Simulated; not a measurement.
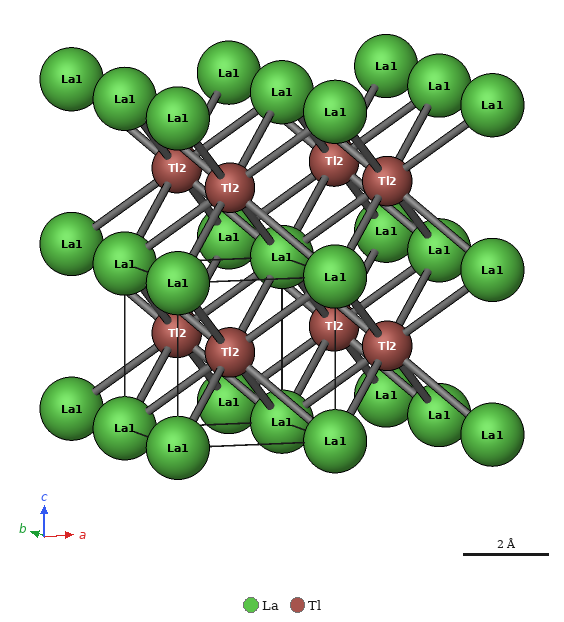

Figure 1. The input geometry (ball-and-stick view of the cell of the calculation, repeated 2 × 2 × 2, seen slightly off an axis; atoms are numbered from 1 in the order of the input).

# Elastic-constant calculation, with input and output: LaTl (part 1 of 2)

LaTl (Pm-3m, 2 atoms in the cell), computed with DFT, PBEsol, all-electron LAPW, no spin polarisation.

The structure derives from an entry of the Crystallography Open Database. Figures and captions count atoms from 1; the log counts them from 0 in places.

Input:
```yaml
crystal:
  lattice:
    - [3.91958568384, 0.0, 0.0]
    - [0.0, 3.91958568384, 0.0]
    - [0.0, 0.0, 3.91958568384]
  atoms:
    - { symbol: La, position: [0.0, 0.0, 0.0] }
    - { symbol: Tl, position: [0.5, 0.5, 0.5] }
kpoints:
  mp_grid: { grid: [10, 10, 10] }
scf:
  occupations: { method: fermi_dirac, width: 0.1 }
  n_extra_bands: 8
  mixing: { preconditioner: kerker }
hamiltonian:
  xc: pbesol
  pseudopotentials: { kind: all_electron, lapw: { basis_error: 0.001 } }
elastic:
  mode: relaxed_ion
  stencil: four_point
  amplitude: 0.005
```

Run as:
```bash
dft run input.yaml --threads 1 --pin off --max-ram 2560MiB --backend cpu --events-out ev --progress --plain --runs-dir out
```

The program's output:
```
LAPW: plane waves up to 6.592 Å⁻¹, error target 1.0e-3 eV per atom; small_component_spin mean_spin; La in spheres of 1.582 Å, 29 of its electrons in bands, Dirac shells []; Tl in spheres of 1.710 Å, 35 of its electrons in bands, Dirac shells [] (how accurate: hamiltonian.pseudopotentials.lapw.basis_error, Limitations)
scf.n_extra_bands = 8 over 32 filled bands (N_el = 64.0): the run solves 40 bands
Engine: dft, x86_64-unknown-linux-gnu
Pseudopotentials: kind: all_electron
Pseudopotential: La, LAPW, valence charge 29, lapw/all_electron/scalar/gaussian/La, Koelling and Harmon's equation, gaussian nucleus
Pseudopotential: Tl, LAPW, valence charge 35, lapw/all_electron/scalar/gaussian/Tl, Koelling and Harmon's equation, gaussian nucleus
Functional definition: PBEsol
  exchange = pbesol_x
  correlation = pbesol_c
Crystal: 2 atoms, lattice volume = 60.217 Å³
Basis set: ecut = 165.55584574209976 eV, 257 PW (Γ), exchange–correlation at level 2
Bands: 40, of which v1, the nominal top of the filled ones, is band 32 counted from 1 (31 counted from 0)
Symmetry: 48 space group operations
Space group: Pm-3m (ITA 221), of the structure as read, at distance tolerance 3.9e-5 Å
k-points: 56 of 1000
Non-local potential: La, projectors of the file, none
Non-local potential: Tl, projectors of the file, none
Initial density: superposition of atomic densities (chi_scale 0.1, normalization cell, long waves kept (reshape's long-wave potential 0.00 eV rms))
Initial wavefunctions: plane waves of lowest kinetic energy (no species holds an atomic orbital)
Functional: x = pbesol(κ = 0.804, μ = 0.12345679012345678), c = pbesol(β = 0.046)
iter 1 solved again at ethr=5.74e-5 eV; its pass at ethr=1.00e-1 eV (dr2=3.68e-2 eV) is discarded
SCF iter   1: F=—  HF=-781648.325913 eV  |F-HF|=—  |Δ(HF+E_count)|=         —  Δρ=6.71e-3  dr2=3.68e-2  ethr=5.74e-5  ⟨swp⟩=3.0  Hψ=14424  notcnv=0
SCF iter   2: F=—  HF=-781648.161485 eV  |F-HF|=—  |Δ(HF+E_count)|=   1.64e-1  Δρ=4.38e-3  dr2=2.35e-2  ethr=5.74e-5  ⟨swp⟩=3.0  Hψ=7441  notcnv=0
SCF iter   3: F=—  HF=-781648.145956 eV  |F-HF|=—  |Δ(HF+E_count)|=   1.55e-2  Δρ=3.24e-3  dr2=1.14e-2  ethr=3.67e-5  ⟨swp⟩=2.0  Hψ=6900  notcnv=0
SCF iter   4: F=—  HF=-781648.145268 eV  |F-HF|=—  |Δ(HF+E_count)|=         —  Δρ=1.99e-3  dr2=5.54e-3  ethr=1.78e-5  ⟨swp⟩=2.0  Hψ=6881  notcnv=0
the basis was enlarged: its passes take 66.7 KiB over the memory plan, 1 of 1 planned eigensolver slots
SCF iter   5: F=—  HF=-781648.144202 eV  |F-HF|=—  |Δ(HF+E_count)|=   1.07e-3  Δρ=6.56e-4  dr2=6.89e-4  ethr=8.66e-6  ⟨swp⟩=2.0  Hψ=6902  notcnv=0
iter 6 solved again at ethr=2.42e-8 eV; its pass at ethr=1.08e-6 eV (dr2=1.55e-5 eV) is discarded
SCF iter   6: F=—  HF=-781648.144082 eV  |F-HF|=—  |Δ(HF+E_count)|=   1.20e-4  Δρ=1.57e-4  dr2=1.55e-5  ethr=2.42e-8  ⟨swp⟩=2.0  Hψ=11449  notcnv=0
SCF iter   7: F=—  HF=-781648.144049 eV  |F-HF|=—  |Δ(HF+E_count)|=   3.25e-5  Δρ=1.05e-4  dr2=1.68e-5  ethr=2.42e-8  ⟨swp⟩=2.9  Hψ=7055  notcnv=0
SCF iter   8: F=—  HF=-781648.144036 eV  |F-HF|=—  |Δ(HF+E_count)|=   1.34e-5  Δρ=7.04e-5  dr2=6.46e-6  ethr=2.42e-8  ⟨swp⟩=2.0  Hψ=6902  notcnv=0
SCF iter   9: F=—  HF=-781648.144035 eV  |F-HF|=—  |Δ(HF+E_count)|=   5.97e-7  Δρ=1.12e-5  dr2=1.51e-7  ethr=1.01e-8  ⟨swp⟩=2.0  Hψ=6902  notcnv=0
SCF iter  10: F=—  HF=-781648.144035 eV  |F-HF|=—  |Δ(HF+E_count)|=   4.87e-8  Δρ=3.58e-6  dr2=8.79e-9  ethr=2.37e-10  ⟨swp⟩=2.0  Hψ=6905  notcnv=0
SCF iter  11: F=—  HF=-781648.144035 eV  |F-HF|=—  |Δ(HF+E_count)|=   2.33e-9  Δρ=1.35e-6  dr2=2.17e-9  ethr=1.37e-11  ⟨swp⟩=2.0  Hψ=6902  notcnv=0
SCF iter  12: F=—  HF=-781648.144035 eV  |F-HF|=—  |Δ(HF+E_count)|=  9.31e-10  Δρ=6.70e-7  dr2=6.59e-10  ethr=6.75e-12 (applied; sched 3.40e-12)  ⟨swp⟩=2.0  Hψ=6902  notcnv=0
SCF iter  13: F=—  HF=-781648.144035 eV  |F-HF|=—  |Δ(HF+E_count)|=  1.16e-10  Δρ=3.13e-7  dr2=9.03e-11  ethr=6.75e-12 (applied; sched 1.03e-12)  ⟨swp⟩=2.0  Hψ=6902  notcnv=0
SCF iter  14: F=—  HF=-781648.144035 eV  |F-HF|=—  |Δ(HF+E_count)|=  9.31e-10  Δρ=7.57e-8  dr2=3.92e-12  ethr=6.75e-12 (applied; sched 1.00e-12)  ⟨swp⟩=2.0  Hψ=6902  notcnv=0
SCF iter  15: F=—  HF=-781648.144035 eV  |F-HF|=—  |Δ(HF+E_count)|=   1.40e-9  Δρ=3.44e-8  dr2=9.12e-13  ethr=6.75e-12 (applied; sched 1.00e-12)  ⟨swp⟩=2.0  Hψ=6902  notcnv=0
SCF iter  16: F=—  HF=-781648.144035 eV  |F-HF|=—  |Δ(HF+E_count)|=  9.31e-10  Δρ=1.04e-8  dr2=3.32e-14  ethr=6.75e-12 (applied; sched 1.00e-12)  ⟨swp⟩=2.0  Hψ=6902  notcnv=0
SCF iter  17: F=-781648.144035 eV  HF=-781648.144035 eV  |F-HF|=4.66e-10  |Δ(HF+E_count)|=  2.33e-10  Δρ=9.06e-9  dr2=8.69e-15  ethr=6.75e-12 (applied; sched 1.00e-12)  ⟨swp⟩=2.0  Hψ=6902  notcnv=0
SCF 1 converged in 17 iterations: F = -781648.144035 eV  dr2 = 8.69e-15
Crystal: 2 atoms, lattice volume = 59.615 Å³
Basis set: ecut = 166.66883143983046 eV, 257 PW (Γ), exchange–correlation at level 2
Symmetry: 16 space group operations
k-points: 126 of 1000
Initial density: handed on by an earlier stage of this run
Initial wavefunctions: plane waves of lowest kinetic energy (no species holds an atomic orbital; no wavefunctions were taken with the density)
iter 1 solved again at ethr=3.64e-7 eV; its pass at ethr=1.00e-1 eV (dr2=2.33e-4 eV) is discarded
SCF iter   1: F=—  HF=-781648.142842 eV  |F-HF|=—  |Δ(HF+E_count)|=         —  Δρ=3.66e-4  dr2=2.32e-4  ethr=3.64e-7  ⟨swp⟩=4.2  Hψ=37928  notcnv=0
SCF iter   2: F=—  HF=-781648.142777 eV  |F-HF|=—  |Δ(HF+E_count)|=   6.52e-5  Δρ=2.25e-4  dr2=9.37e-5  ethr=3.62e-7  ⟨swp⟩=2.0  Hψ=15524  notcnv=0
SCF iter   3: F=—  HF=-781648.142762 eV  |F-HF|=—  |Δ(HF+E_count)|=   1.49e-5  Δρ=1.43e-4  dr2=4.08e-5  ethr=1.46e-7  ⟨swp⟩=2.0  Hψ=15524  notcnv=0
SCF iter   4: F=—  HF=-781648.142752 eV  |F-HF|=—  |Δ(HF+E_count)|=   1.04e-5  Δρ=5.40e-5  dr2=5.76e-6  ethr=6.38e-8  ⟨swp⟩=2.0  Hψ=15524  notcnv=0
iter 5 solved again at ethr=4.07e-10 eV; its pass at ethr=8.99e-9 eV (dr2=2.61e-7 eV) is discarded
SCF iter   5: F=—  HF=-781648.142750 eV  |F-HF|=—  |Δ(HF+E_count)|=   1.34e-6  Δρ=1.69e-5  dr2=2.61e-7  ethr=4.07e-10  ⟨swp⟩=2.0  Hψ=25913  notcnv=0
SCF iter   6: F=—  HF=-781648.142750 eV  |F-HF|=—  |Δ(HF+E_count)|=   4.06e-8  Δρ=1.03e-5  dr2=1.16e-7  ethr=4.07e-10  ⟨swp⟩=2.0  Hψ=15524  notcnv=0
SCF iter   7: F=—  HF=-781648.142750 eV  |F-HF|=—  |Δ(HF+E_count)|=   1.28e-9  Δρ=2.38e-6  dr2=8.15e-9  ethr=1.81e-10  ⟨swp⟩=2.0  Hψ=15524  notcnv=0
SCF iter   8: F=—  HF=-781648.142750 eV  |F-HF|=—  |Δ(HF+E_count)|=  1.16e-10  Δρ=1.01e-6  dr2=1.41e-9  ethr=1.27e-11  ⟨swp⟩=2.0  Hψ=15524  notcnv=0
SCF iter   9: F=—  HF=-781648.142750 eV  |F-HF|=—  |Δ(HF+E_count)|=   1.63e-9  Δρ=3.58e-7  dr2=1.18e-10  ethr=6.74e-12 (applied; sched 2.21e-12)  ⟨swp⟩=2.0  Hψ=15525  notcnv=0
SCF iter  10: F=—  HF=-781648.142750 eV  |F-HF|=—  |Δ(HF+E_count)|=  2.33e-10  Δρ=1.68e-7  dr2=4.03e-11  ethr=6.74e-12 (applied; sched 1.00e-12)  ⟨swp⟩=2.0  Hψ=15524  notcnv=0
SCF iter  11: F=—  HF=-781648.142750 eV  |F-HF|=—  |Δ(HF+E_count)|=   1.40e-9  Δρ=8.83e-8  dr2=7.15e-12  ethr=6.74e-12 (applied; sched 1.00e-12)  ⟨swp⟩=2.0  Hψ=15524  notcnv=0
SCF iter  12: F=—  HF=-781648.142750 eV  |F-HF|=—  |Δ(HF+E_count)|=  3.49e-10  Δρ=4.23e-8  dr2=1.97e-12  ethr=6.74e-12 (applied; sched 1.00e-12)  ⟨swp⟩=2.0  Hψ=15524  notcnv=0
SCF iter  13: F=—  HF=-781648.142750 eV  |F-HF|=—  |Δ(HF+E_count)|=  5.82e-10  Δρ=1.57e-8  dr2=1.86e-13  ethr=6.74e-12 (applied; sched 1.00e-12)  ⟨swp⟩=2.0  Hψ=15524  notcnv=0
SCF iter  14: F=-781648.142750 eV  HF=-781648.142750 eV  |F-HF|=1.16e-10  |Δ(HF+E_count)|=   1.05e-9  Δρ=1.07e-8  dr2=3.50e-14  ethr=6.74e-12 (applied; sched 1.00e-12)  ⟨swp⟩=2.0  Hψ=15524  notcnv=0
SCF 2 converged in 14 iterations: F = -781648.142750 eV  dr2 = 3.50e-14
Crystal: 2 atoms, lattice volume = 59.916 Å³
Basis set: ecut = 166.11000821454215 eV, 257 PW (Γ), exchange–correlation at level 2
iter 1 solved again at ethr=8.97e-8 eV; its pass at ethr=1.00e-1 eV (dr2=5.74e-5 eV) is discarded
SCF iter   1: F=—  HF=-781648.143720 eV  |F-HF|=—  |Δ(HF+E_count)|=         —  Δρ=1.80e-4  dr2=5.65e-5  ethr=8.97e-8  ⟨swp⟩=4.5  Hψ=39554  notcnv=0
SCF iter   2: F=—  HF=-781648.143704 eV  |F-HF|=—  |Δ(HF+E_count)|=   1.52e-5  Δρ=1.11e-4  dr2=2.29e-5  ethr=8.83e-8  ⟨swp⟩=2.0  Hψ=15529  notcnv=0
SCF iter   3: F=—  HF=-781648.143701 eV  |F-HF|=—  |Δ(HF+E_count)|=   3.82e-6  Δρ=7.10e-5  dr2=1.00e-5  ethr=3.58e-8  ⟨swp⟩=2.0  Hψ=15529  notcnv=0
SCF iter   4: F=—  HF=-781648.143698 eV  |F-HF|=—  |Δ(HF+E_count)|=   2.57e-6  Δρ=2.72e-5  dr2=1.48e-6  ethr=1.57e-8  ⟨swp⟩=2.0  Hψ=15529  notcnv=0
iter 5 solved again at ethr=1.01e-10 eV; its pass at ethr=2.31e-9 eV (dr2=6.47e-8 eV) is discarded
SCF iter   5: F=—  HF=-781648.143698 eV  |F-HF|=—  |Δ(HF+E_count)|=   3.23e-7  Δρ=8.41e-6  dr2=6.47e-8  ethr=1.01e-10  ⟨swp⟩=2.0  Hψ=25922  notcnv=0
SCF iter   6: F=—  HF=-781648.143698 eV  |F-HF|=—  |Δ(HF+E_count)|=   1.44e-8  Δρ=5.07e-6  dr2=2.78e-8  ethr=1.01e-10  ⟨swp⟩=2.0  Hψ=15529  notcnv=0
SCF iter   7: F=—  HF=-781648.143698 eV  |F-HF|=—  |Δ(HF+E_count)|=  2.33e-10  Δρ=1.34e-6  dr2=2.86e-9  ethr=4.35e-11  ⟨swp⟩=2.0  Hψ=15529  notcnv=0
SCF iter   8: F=—  HF=-781648.143698 eV  |F-HF|=—  |Δ(HF+E_count)|=  5.82e-10  Δρ=5.10e-7  dr2=3.08e-10  ethr=6.80e-12 (applied; sched 4.47e-12)  ⟨swp⟩=2.1  Hψ=15544  notcnv=0
SCF iter   9: F=—  HF=-781648.143698 eV  |F-HF|=—  |Δ(HF+E_count)|=  2.33e-10  Δρ=3.38e-7  dr2=1.42e-10  ethr=6.75e-12 (applied; sched 1.00e-12)  ⟨swp⟩=2.0  Hψ=15529  notcnv=0
SCF iter  10: F=—  HF=-781648.143698 eV  |F-HF|=—  |Δ(HF+E_count)|=   1.05e-9  Δρ=1.13e-7  dr2=1.41e-11  ethr=6.75e-12 (applied; sched 1.00e-12)  ⟨swp⟩=2.0  Hψ=15529  notcnv=0
SCF iter  11: F=—  HF=-781648.143698 eV  |F-HF|=—  |Δ(HF+E_count)|=  2.33e-10  Δρ=4.29e-8  dr2=1.65e-12  ethr=6.75e-12 (applied; sched 1.00e-12)  ⟨swp⟩=2.0  Hψ=15529  notcnv=0
SCF iter  12: F=—  HF=-781648.143698 eV  |F-HF|=—  |Δ(HF+E_count)|=  1.16e-10  Δρ=2.04e-8  dr2=3.82e-13  ethr=6.75e-12 (applied; sched 1.00e-12)  ⟨swp⟩=2.0  Hψ=15529  notcnv=0
SCF iter  13: F=-781648.143698 eV  HF=-781648.143698 eV  |F-HF|=5.82e-10  |Δ(HF+E_count)|=    0.00e0  Δρ=1.02e-8  dr2=4.12e-14  ethr=6.75e-12 (applied; sched 1.00e-12)  ⟨swp⟩=2.0  Hψ=15529  notcnv=0
SCF 3 converged in 13 iterations: F = -781648.143698 eV  dr2 = 4.12e-14
Crystal: 2 atoms, lattice volume = 60.518 Å³
Basis set: ecut = 165.00628213683098 eV, 257 PW (Γ), exchange–correlation at level 2
iter 1 solved again at ethr=8.43e-8 eV; its pass at ethr=1.00e-1 eV (dr2=5.40e-5 eV) is discarded
SCF iter   1: F=—  HF=-781648.143800 eV  |F-HF|=—  |Δ(HF+E_count)|=         —  Δρ=1.76e-4  dr2=5.39e-5  ethr=8.43e-8  ⟨swp⟩=4.5  Hψ=39618  notcnv=0
SCF iter   2: F=—  HF=-781648.143785 eV  |F-HF|=—  |Δ(HF+E_count)|=   1.47e-5  Δρ=1.09e-4  dr2=2.20e-5  ethr=8.43e-8  ⟨swp⟩=2.0  Hψ=15529  notcnv=0
SCF iter   3: F=—  HF=-781648.143782 eV  |F-HF|=—  |Δ(HF+E_count)|=   3.73e-6  Δρ=6.91e-5  dr2=9.58e-6  ethr=3.43e-8  ⟨swp⟩=2.0  Hψ=15529  notcnv=0
SCF iter   4: F=—  HF=-781648.143779 eV  |F-HF|=—  |Δ(HF+E_count)|=   2.33e-6  Δρ=2.55e-5  dr2=1.30e-6  ethr=1.50e-8  ⟨swp⟩=2.0  Hψ=15529  notcnv=0
iter 5 solved again at ethr=1.05e-10 eV; its pass at ethr=2.03e-9 eV (dr2=6.71e-8 eV) is discarded
SCF iter   5: F=—  HF=-781648.143779 eV  |F-HF|=—  |Δ(HF+E_count)|=   3.54e-7  Δρ=8.41e-6  dr2=6.71e-8  ethr=1.05e-10  ⟨swp⟩=2.0  Hψ=25926  notcnv=0
SCF iter   6: F=—  HF=-781648.143779 eV  |F-HF|=—  |Δ(HF+E_count)|=   8.27e-9  Δρ=5.13e-6  dr2=2.84e-8  ethr=1.05e-10  ⟨swp⟩=2.0  Hψ=15529  notcnv=0
SCF iter   7: F=—  HF=-781648.143779 eV  |F-HF|=—  |Δ(HF+E_count)|=  3.49e-10  Δρ=1.24e-6  dr2=2.35e-9  ethr=4.43e-11  ⟨swp⟩=2.0  Hψ=15532  notcnv=0
SCF iter   8: F=—  HF=-781648.143779 eV  |F-HF|=—  |Δ(HF+E_count)|=  2.33e-10  Δρ=4.80e-7  dr2=3.04e-10  ethr=6.75e-12 (applied; sched 3.68e-12)  ⟨swp⟩=2.0  Hψ=15529  notcnv=0
SCF iter   9: F=—  HF=-781648.143779 eV  |F-HF|=—  |Δ(HF+E_count)|=  3.49e-10  Δρ=2.21e-7  dr2=7.09e-11  ethr=6.75e-12 (applied; sched 1.00e-12)  ⟨swp⟩=2.0  Hψ=15529  notcnv=0
SCF iter  10: F=—  HF=-781648.143779 eV  |F-HF|=—  |Δ(HF+E_count)|=  5.82e-10  Δρ=9.49e-8  dr2=8.84e-12  ethr=6.75e-12 (applied; sched 1.00e-12)  ⟨swp⟩=2.0  Hψ=15529  notcnv=0
SCF iter  11: F=—  HF=-781648.143779 eV  |F-HF|=—  |Δ(HF+E_count)|=   1.51e-9  Δρ=4.86e-8  dr2=2.01e-12  ethr=6.75e-12 (applied; sched 1.00e-12)  ⟨swp⟩=2.0  Hψ=15529  notcnv=0
SCF iter  12: F=—  HF=-781648.143779 eV  |F-HF|=—  |Δ(HF+E_count)|=  8.15e-10  Δρ=2.26e-8  dr2=4.31e-13  ethr=6.75e-12 (applied; sched 1.00e-12)  ⟨swp⟩=2.0  Hψ=15529  notcnv=0
SCF iter  13: F=-781648.143779 eV  HF=-781648.143779 eV  |F-HF|=5.82e-10  |Δ(HF+E_count)|=  5.82e-10  Δρ=1.09e-8  dr2=4.38e-14  ethr=6.75e-12 (applied; sched 1.00e-12)  ⟨swp⟩=2.0  Hψ=15529  notcnv=0
SCF 4 converged in 13 iterations: F = -781648.143779 eV  dr2 = 4.38e-14
Crystal: 2 atoms, lattice volume = 60.819 Å³
Basis set: ecut = 164.4612566373321 eV, 257 PW (Γ), exchange–correlation at level 2
iter 1 solved again at ethr=3.29e-7 eV; its pass at ethr=1.00e-1 eV (dr2=2.11e-4 eV) is discarded
SCF iter   1: F=—  HF=-781648.143032 eV  |F-HF|=—  |Δ(HF+E_count)|=         —  Δρ=3.48e-4  dr2=2.11e-4  ethr=3.29e-7  ⟨swp⟩=4.2  Hψ=37957  notcnv=0
SCF iter   2: F=—  HF=-781648.142971 eV  |F-HF|=—  |Δ(HF+E_count)|=   6.11e-5  Δρ=2.15e-4  dr2=8.60e-5  ethr=3.29e-7  ⟨swp⟩=2.0  Hψ=15530  notcnv=0
SCF iter   3: F=—  HF=-781648.142957 eV  |F-HF|=—  |Δ(HF+E_count)|=   1.38e-5  Δρ=1.37e-4  dr2=3.78e-5  ethr=1.34e-7  ⟨swp⟩=2.0  Hψ=15530  notcnv=0
SCF iter   4: F=—  HF=-781648.142948 eV  |F-HF|=—  |Δ(HF+E_count)|=   9.25e-6  Δρ=5.15e-5  dr2=5.35e-6  ethr=5.91e-8  ⟨swp⟩=2.0  Hψ=15530  notcnv=0
iter 5 solved again at ethr=4.18e-10 eV; its pass at ethr=8.36e-9 eV (dr2=2.68e-7 eV) is discarded
SCF iter   5: F=—  HF=-781648.142947 eV  |F-HF|=—  |Δ(HF+E_count)|=   1.38e-6  Δρ=1.68e-5  dr2=2.68e-7  ethr=4.18e-10  ⟨swp⟩=2.0  Hψ=25930  notcnv=0
SCF iter   6: F=—  HF=-781648.142946 eV  |F-HF|=—  |Δ(HF+E_count)|=   4.18e-8  Δρ=1.02e-5  dr2=1.10e-7  ethr=4.18e-10  ⟨swp⟩=2.0  Hψ=15530  notcnv=0
SCF iter   7: F=—  HF=-781648.142946 eV  |F-HF|=—  |Δ(HF+E_count)|=   2.68e-9  Δρ=2.76e-6  dr2=1.27e-8  ethr=1.71e-10  ⟨swp⟩=2.0  Hψ=15532  notcnv=0
SCF iter   8: F=—  HF=-781648.142946 eV  |F-HF|=—  |Δ(HF+E_count)|=  2.33e-10  Δρ=1.07e-6  dr2=1.34e-9  ethr=1.98e-11  ⟨swp⟩=2.5  Hψ=15622  notcnv=0
SCF iter   9: F=—  HF=-781648.142946 eV  |F-HF|=—  |Δ(HF+E_count)|=   2.79e-9  Δρ=7.11e-7  dr2=6.36e-10  ethr=6.76e-12 (applied; sched 2.09e-12)  ⟨swp⟩=2.0  Hψ=15530  notcnv=0
SCF iter  10: F=—  HF=-781648.142946 eV  |F-HF|=—  |Δ(HF+E_count)|=  1.16e-10  Δρ=2.15e-7  dr2=5.75e-11  ethr=6.76e-12 (applied; sched 1.00e-12)  ⟨swp⟩=2.0  Hψ=15530  notcnv=0
SCF iter  11: F=—  HF=-781648.142946 eV  |F-HF|=—  |Δ(HF+E_count)|=   1.40e-9  Δρ=8.16e-8  dr2=6.45e-12  ethr=6.76e-12 (applied; sched 1.00e-12)  ⟨swp⟩=2.0  Hψ=15530  notcnv=0
SCF iter  12: F=—  HF=-781648.142946 eV  |F-HF|=—  |Δ(HF+E_count)|=   1.75e-9  Δρ=3.77e-8  dr2=1.50e-12  ethr=6.76e-12 (applied; sched 1.00e-12)  ⟨swp⟩=2.0  Hψ=15530  notcnv=0
SCF iter  13: F=—  HF=-781648.142946 eV  |F-HF|=—  |Δ(HF+E_count)|=   1.51e-9  Δρ=1.31e-8  dr2=1.02e-13  ethr=6.76e-12 (applied; sched 1.00e-12)  ⟨swp⟩=2.0  Hψ=15530  notcnv=0
SCF iter  14: F=-781648.142946 eV  HF=-781648.142946 eV  |F-HF|=1.16e-10  |Δ(HF+E_count)|=  8.15e-10  Δρ=1.01e-8  dr2=3.21e-14  ethr=6.76e-12 (applied; sched 1.00e-12)  ⟨swp⟩=2.0  Hψ=15530  notcnv=0
SCF 5 converged in 14 iterations: F = -781648.142946 eV  dr2 = 3.21e-14
Crystal: 2 atoms, lattice volume = 60.216 Å³
Basis set: ecut = 165.5586050636814 eV, 257 PW (Γ), exchange–correlation at level 2
Symmetry: 8 space group operations
k-points: 186 of 1000
iter 1 solved again at ethr=1.06e-7 eV; its pass at ethr=1.00e-1 eV (dr2=6.79e-5 eV) is discarded
```

Cost: the run behind this (2 atoms in its input) took 2.4 min of wall time on one thread of AMD EPYC 9R45 (Zen 5), with a peak memory of 0.77 GiB. The host was shared with other jobs. The program was a development build.
